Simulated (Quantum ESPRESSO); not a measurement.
**AgCl (Fm-3m): modes at Γ and the response to a field**

Aim: the zone-centre modes of AgCl (Fm-3m).

Method: DFT LDA, scalar-relativistic, plane waves, PseudoDojo norm-conserving pseudopotentials, in Quantum ESPRESSO 7.5.

## 1. The structure

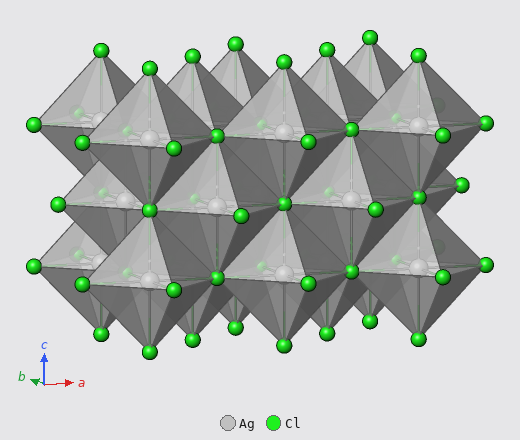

The starting structure, seen slightly off an axis (silver light grey, chlorine green). 2×1×1 cells are drawn. This picture shows the conventional cell, with its axes. Some periodic images of atoms are drawn too.

## 2. A first look

A cheap run with smearing and empty bands tells whether the crystal has a gap, which decides between fixed occupations and smearing later on.

probe.in reads:

```
 &control
    calculation='scf',
    prefix='x',
    outdir='./tmp',
    pseudo_dir='./pseudo',
    tprnfor=.true.,
    tstress=.true.,
    verbosity='high',
 /
 &system
    ibrav=0,
    nat=2,
    ntyp=2,
    ecutwfc=86.0,
    occupations='smearing',
    smearing='gaussian',
    degauss=0.01,
 /
 &electrons
    conv_thr=1.0d-07,
    mixing_beta=0.7,
    electron_maxstep=100,
 /
ATOMIC_SPECIES
 Ag    107.8682  Ag.upf
 Cl     35.4500  Cl.upf
CELL_PARAMETERS angstrom
     0.000000000    2.772662997    2.772662997
     2.772662997    0.000000000    2.772662997
     2.772662997    2.772662997    0.000000000
ATOMIC_POSITIONS crystal
 Ag     0.000000000   0.000000000   0.000000000
 Cl     0.500000000   0.500000000   0.500000000
K_POINTS automatic
 6 6 6 0 0 0
```

On the command line:

```bash
$ OMP_NUM_THREADS=1 mpirun -n 4 pw.x -nk 4 -in probe.in > probe.out
```

Output:

```text
[banners, grids, parts of the stress and lines that vanish by symmetry left out]
Program PWSCF v.7.5
     Message from routine setup:
     using ibrav=0 with symmetry is DISCOURAGED, use correct ibrav instead
[...]
kinetic-energy cutoff     =      86.0000  Ry
     charge density cutoff     =     344.0000  Ry
     scf convergence threshold =      1.0E-07
[...]
Exchange-correlation= SLA  PW   NOGX NOGC
                           (   1   4   0   0   0   0   0)
[...]
48 Sym. Ops., with inversion, found
[...]
(     0          1          0      )
                  (     0          0          1      )
[...]
( -0.0000000  1.0000000  0.0000000 )
                  ( -0.0000000  0.0000000  1.0000000 )
[...]
(     1          0         -1      )
                  (     0          0         -1      )
[...]
(  0.0000000 -1.0000000 -0.0000000 )
[...]
(    -1          1          0      )
                  (     0          1         -1      )
[...]
( -1.0000000  0.0000000 -0.0000000 )
                  ( -0.0000000  1.0000000 -0.0000000 )
[...]
number of k points=    16  Gaussian smearing, width (Ry)=  0.0100
[...]
End of self-consistent calculation
[...]
the Fermi energy is     8.1804 ev
!    total energy              =    -342.81985633 Ry
[...]
convergence has been achieved in   6 iterations
[...]
atom    1 type  1   force =    -0.00000000   -0.00000000    0.00000000
     atom    2 type  2   force =     0.00000000    0.00000000    0.00000000
[...]
Total force =     0.000000     Total SCF correction =     0.000000
[...]
total   stress  (Ry/bohr**3)                   (kbar)     P=      -54.82
[...]
XML data file, charge density, pseudopotentials, collected wavefunctions

   JOB DONE.
```

It took 3.9 s on 4 MPI ranks of Intel Xeon Platinum 8488C (Sapphire Rapids), shared host.

Numbers from this step:

- volume per atom: 21.32 Å³
- pressure: -5.482 GPa
- gap on the k-mesh: 0.6145 eV

A gap of 0.61 eV opens on this mesh, so the crystal is taken as an insulator; the start stands at -5.5 GPa.

## 3. Relaxation

The relaxation runs at a cutoff a fifth above that of the response, since stress converges more slowly with the basis than frequencies do. Forces and stress are brought to rest with tight thresholds.

relax.in reads:

```
 &control
    calculation='vc-relax',
    prefix='x',
    outdir='./tmp',
    pseudo_dir='./pseudo',
    tprnfor=.true.,
    tstress=.true.,
    forc_conv_thr=2.0d-05,
    etot_conv_thr=1.0d-07,
    nstep=40,
 /
 &system
    ibrav=0,
    nat=2,
    ntyp=2,
    ecutwfc=103,
    occupations='fixed',
    nbnd=15,
 /
 &electrons
    conv_thr=1.0d-11,
    mixing_beta=0.7,
    electron_maxstep=100,
 /
 &ions
 /
 &cell
    press_conv_thr=0.2,
 /
ATOMIC_SPECIES
 Ag    107.8682  Ag.upf
 Cl     35.4500  Cl.upf
CELL_PARAMETERS angstrom
     0.000000000    2.772662997    2.772662997
     2.772662997    0.000000000    2.772662997
     2.772662997    2.772662997    0.000000000
ATOMIC_POSITIONS crystal
 Ag     0.000000000   0.000000000   0.000000000
 Cl     0.500000000   0.500000000   0.500000000
K_POINTS automatic
 8 8 8 0 0 0
```

On the command line:

```bash
$ OMP_NUM_THREADS=1 mpirun -n 4 pw.x -nk 4 -in relax.in > relax.out
```

Output:

```text
[banners, grids, parts of the stress and lines that vanish by symmetry left out]
[banner, memory and clock lines left out]
Program PWSCF v.7.5

[...]
kinetic-energy cutoff     =     103.0000  Ry
     charge density cutoff     =     412.0000  Ry
     scf convergence threshold =      1.0E-11
[...]
energy convergence thresh.=      1.0E-07
     force convergence thresh. =      2.0E-05
     press convergence thresh. =      2.0E-01
     Exchange-correlation= SLA  PW   NOGX NOGC
                           (   1   4   0   0   0   0   0)
[...]
48 Sym. Ops., with inversion, found
[...]
number of k points=    29
[...]
End of self-consistent calculation
[...]
highest occupied, lowest unoccupied level (ev):     7.8408    8.4554
!    total energy              =    -342.81992498 Ry
[...]
convergence has been achieved in   9 iterations
[...]
atom    1 type  1   force =    -0.00000000   -0.00000000    0.00000000
     atom    2 type  2   force =     0.00000000    0.00000000   -0.00000000
     Total force =     0.000000     Total SCF correction =     0.000000
[...]
total   stress  (Ry/bohr**3)                   (kbar)     P=      -55.63
[...]
number of bfgs steps    =   0
[...]
CELL_PARAMETERS (angstrom)
[...]
ATOMIC_POSITIONS (crystal)
Ag               0.0000000000        0.0000000000       -0.0000000000
Cl               0.5000000000        0.5000000000        0.5000000000
[...]
New effective cutoffs (rho, wfc):  419.16  104.97
[...]
End of self-consistent calculation
[...]
highest occupied, lowest unoccupied level (ev):     8.3341    8.9465
!    total energy              =    -342.82266443 Ry
[...]
convergence has been achieved in   7 iterations
[...]
atom    1 type  1   force =    -0.00000000   -0.00000000   -0.00000000
     atom    2 type  2   force =     0.00000000    0.00000000    0.00000000
     Total force =     0.000000     Total SCF correction =     0.000000
[...]
total   stress  (Ry/bohr**3)                   (kbar)     P=      -43.69
[...]
number of bfgs steps    =   1
[...]
CELL_PARAMETERS (angstrom)
[...]
ATOMIC_POSITIONS (crystal)
Ag              -0.0000000000        0.0000000000       -0.0000000000
Cl               0.5000000000        0.5000000000        0.5000000000
[...]
New effective cutoffs (rho, wfc):  431.43  108.05
[...]
End of self-consistent calculation
[...]
highest occupied, lowest unoccupied level (ev):     9.1122    9.7289
!    total energy              =    -342.82532135 Ry
[...]
convergence has been achieved in   9 iterations
[...]
atom    1 type  1   force =     0.00000000   -0.00000000   -0.00000000
     atom    2 type  2   force =    -0.00000000    0.00000000    0.00000000
     Total force =     0.000000     Total SCF correction =     0.000000
[...]
total   stress  (Ry/bohr**3)                   (kbar)     P=      -21.28
[...]
number of bfgs steps    =   2
[...]
CELL_PARAMETERS (angstrom)
[...]
ATOMIC_POSITIONS (crystal)
[...]
New effective cutoffs (rho, wfc):  442.91  110.92
[...]
End of self-consistent calculation
[...]
highest occupied, lowest unoccupied level (ev):     9.8527   10.4820
!    total energy              =    -342.82595573 Ry
[...]
convergence has been achieved in   8 iterations
[...]
atom    1 type  1   force =     0.00000000    0.00000000    0.00000000
     atom    2 type  2   force =     0.00000000   -0.00000000   -0.00000000
     Total force =     0.000000     Total SCF correction =     0.000000
[...]
total   stress  (Ry/bohr**3)                   (kbar)     P=        4.29
[...]
number of bfgs steps    =   3
[...]
CELL_PARAMETERS (angstrom)
[...]
ATOMIC_POSITIONS (crystal)
[...]
New effective cutoffs (rho, wfc):  441.00  110.44
[...]
End of self-consistent calculation
[...]
highest occupied, lowest unoccupied level (ev):     9.7283   10.3549
!    total energy              =    -342.82597835 Ry
[...]
convergence has been achieved in   7 iterations
[...]
atom    1 type  1   force =    -0.00000000   -0.00000000    0.00000000
     atom    2 type  2   force =     0.00000000    0.00000000   -0.00000000
     Total force =     0.000000     Total SCF correction =     0.000000
[...]
total   stress  (Ry/bohr**3)                   (kbar)     P=       -0.30
[...]
number of bfgs steps    =   4
[...]
CELL_PARAMETERS (angstrom)
[...]
ATOMIC_POSITIONS (crystal)
[...]
New effective cutoffs (rho, wfc):  441.12  110.47
[...]
End of self-consistent calculation
[...]
highest occupied, lowest unoccupied level (ev):     9.7365   10.3633
!    total energy              =    -342.82597846 Ry
[...]
convergence has been achieved in   5 iterations
[...]
atom    1 type  1   force =    -0.00000000   -0.00000000    0.00000000
     atom    2 type  2   force =     0.00000000    0.00000000   -0.00000000
     Total force =     0.000000     Total SCF correction =     0.000000
[...]
total   stress  (Ry/bohr**3)                   (kbar)     P=       -0.00
[...]
number of bfgs steps    =   5
[...]
small trust_radius: resetting bfgs history
[...]
CELL_PARAMETERS (angstrom)
[...]
ATOMIC_POSITIONS (crystal)
[...]
New effective cutoffs (rho, wfc):  441.12  110.47
[...]
End of self-consistent calculation
[...]
highest occupied, lowest unoccupied level (ev):     9.7365   10.3633
!    total energy              =    -342.82597846 Ry
[...]
convergence has been achieved in   1 iterations
[...]
atom    1 type  1   force =     0.00000000    0.00000000   -0.00000000
     atom    2 type  2   force =     0.00000000    0.00000000   -0.00000000
     Total force =     0.000000     Total SCF correction =     0.000000
[...]
total   stress  (Ry/bohr**3)                   (kbar)     P=       -0.00
[...]
bfgs converged in   7 scf cycles and   6 bfgs steps
[...]
End of BFGS Geometry Optimization
     Final enthalpy           =    -342.8259784629 Ry
     File ./tmp/x.bfgs deleted, as requested
[...]
CELL_PARAMETERS (angstrom)
[...]
ATOMIC_POSITIONS (crystal)
Ag               0.0000000000        0.0000000000       -0.0000000000
Cl               0.5000000000        0.5000000000        0.5000000000
[...]
Final scf calculation at the relaxed structure.
[...]
kinetic-energy cutoff     =     103.0000  Ry
     charge density cutoff     =     412.0000  Ry
     scf convergence threshold =      1.0E-13
[...]
press convergence thresh. =      2.0E-01
     Exchange-correlation= SLA  PW   NOGX NOGC
                           (   1   4   0   0   0   0   0)
[...]
48 Sym. Ops., with inversion, found
[...]
number of k points=    29
[...]
End of self-consistent calculation
[...]
highest occupied, lowest unoccupied level (ev):     9.7365   10.3633
!    total energy              =    -342.82597410 Ry
[...]
convergence has been achieved in  11 iterations
[...]
atom    1 type  1   force =     0.00000000    0.00000000   -0.00000000
     atom    2 type  2   force =    -0.00000000   -0.00000000    0.00000000
     Total force =     0.000000     Total SCF correction =     0.000000
[...]
total   stress  (Ry/bohr**3)                   (kbar)     P=       -0.03
[...]
XML data file, charge density, pseudopotentials, collected wavefunctions
```

It took 48 s on 4 MPI ranks; 3.2 min of CPU time.

Relaxation path:

```csv
step,energy less that of the first step (eV),largest force (eV/Å),pressure (GPa),volume (Å³)
1,0.0000,0.0000,-5.56,42.63
2,-0.0373,0.0000,-4.37,41.43
3,-0.0734,0.0000,-2.13,39.68
4,-0.0821,0.0000,0.43,38.15
5,-0.0824,0.0000,-0.03,38.39
6,-0.0824,0.0000,0.00,38.38
7,-0.0824,0.0000,0.00,38.38
8,-0.0823,0.0000,0.00,38.38
```

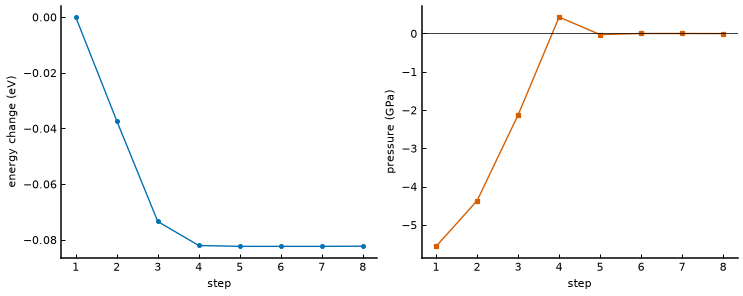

Energy and pressure along the relaxation.

```csv
"conventional cell, symmetrised",before,after,change
a (Å),5.545,5.354,-3.4 %
b (Å),5.545,5.354,-3.4 %
c (Å),5.545,5.354,-3.4 %
volume (Å³/atom),21.32,19.19,-10.0 %
```

Final coordinates:

```
Ag Cl
1.0
     0.00000    2.67722    2.67722
     2.67722    0.00000    2.67722
     2.67722    2.67722    0.00000
Ag Cl
1 1
Direct
  0.00000 0.00000 0.00000
  0.50000 0.50000 0.50000
```

The last row of the table of steps is pw.x's closing run on a basis chosen anew for the final cell, so its energy can jump.

Numbers from this step:

| Quantity | Value |
| --- | --- |
| volume per atom | 19.19 Å³ |
| pressure | -0.003000 GPa |
| gap on the k-mesh | 0.6268 eV |

The volume changes by -10.0 % from the cell with which this run began.

## 4. Ground state

Perturbation theory inherits every error of the wavefunctions, so the threshold is set near the limit of the arithmetic. With a gap, occupations are fixed, which also allows the response to an electric field.

scf.in reads:

```
 &control
    calculation='scf',
    prefix='x',
    outdir='./tmp',
    pseudo_dir='./pseudo',
    tprnfor=.true.,
    tstress=.true.,
 /
 &system
    ibrav=0,
    nat=2,
    ntyp=2,
    ecutwfc=86.0,
    occupations='fixed',
    nbnd=15,
 /
 &electrons
    conv_thr=1.0d-12,
    mixing_beta=0.7,
    electron_maxstep=100,
 /
ATOMIC_SPECIES
 Ag    107.8682  Ag.upf
 Cl     35.4500  Cl.upf
CELL_PARAMETERS angstrom
     0.000000000    2.677219623    2.677219623
     2.677219623    0.000000000    2.677219623
     2.677219623    2.677219623    0.000000000
ATOMIC_POSITIONS crystal
 Ag     0.000000000   0.000000000   0.000000000
 Cl     0.500000000   0.500000000   0.500000000
K_POINTS automatic
 8 8 8 0 0 0
```

On the command line:

```bash
$ OMP_NUM_THREADS=1 mpirun -n 4 pw.x -nk 4 -in scf.in > scf.out
```

Output:

```text
[banners, grids, parts of the stress and lines that vanish by symmetry left out]
[banner, memory and clock lines left out]
Program PWSCF v.7.5

[...]
kinetic-energy cutoff     =      86.0000  Ry
     charge density cutoff     =     344.0000  Ry
     scf convergence threshold =      1.0E-12
[...]
Exchange-correlation= SLA  PW   NOGX NOGC
                           (   1   4   0   0   0   0   0)
[...]
48 Sym. Ops., with inversion, found
[...]
number of k points=    29
[...]
End of self-consistent calculation
[...]
highest occupied, lowest unoccupied level (ev):     9.7365   10.3634
!    total energy              =    -342.82595535 Ry
[...]
convergence has been achieved in  10 iterations
[...]
atom    1 type  1   force =     0.00000000    0.00000000   -0.00000000
     atom    2 type  2   force =     0.00000000    0.00000000    0.00000000
     Total force =     0.000000     Total SCF correction =     0.000000
[...]
total   stress  (Ry/bohr**3)                   (kbar)     P=       -0.14
[...]
XML data file, charge density, pseudopotentials, collected wavefunctions
```

Wall time 7.4 s (4 MPI ranks).

This step gave:

```
pressure          : -0.01400 GPa
gap on the k-mesh : 0.6269 eV
```

The cell stands at -0.014 GPa, close enough for phonons.

(Part 1 of 2 ends here.)

[Host names and launcher messages were left out of these logs when they were recorded.]

[Logs are printed without paths, hosts, clocks, repeated set-up lines and the standing remarks that a program may print on its own settings, such as how far it seeks lower states.]

[Hosts, paths, dates, database ids (printed as entryN), source tags and the programs' standing remarks are cut or masked in the printed files.]
